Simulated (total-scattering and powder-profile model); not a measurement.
# Small-angle scattering by a nanoparticle of EuClF

A sphere 2 nm across, with 213 atoms, was cut from crystalline EuClF, and its scattering of neutrons was summed over all pairs of atoms. It lies in vacuum.

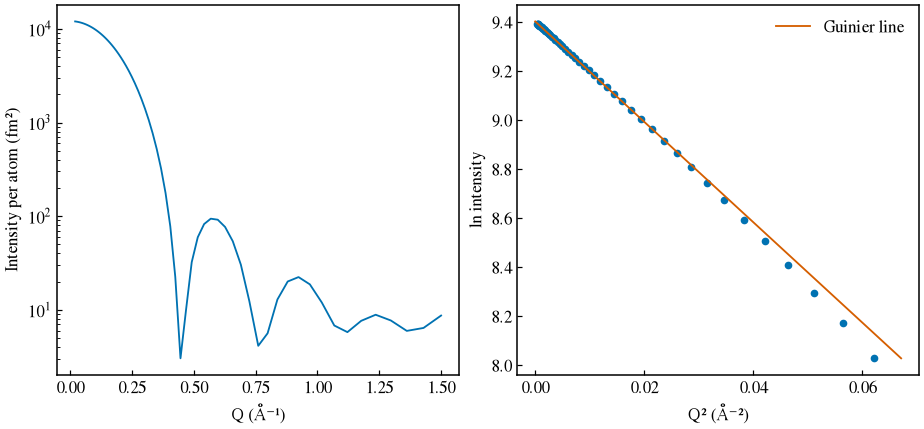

At small Q the intensity follows exp(−Q²R_g²/3). The slope of ln I against Q² is −20.5 Å², so R_g = √(3 × 20.5) = 7.8 Å; the atoms' positions give 7.7 Å. For a smooth sphere R_g = √(3/5) R, 7.7 Å for the radius of 10 Å. The first minimum, at 0.45 Å⁻¹, tells the size too: a sphere has it where QR = 4.49, so R = 10.0 Å. Whether EuClF takes this structure at room conditions isn't tested here.

Values given without a source come from calculations.
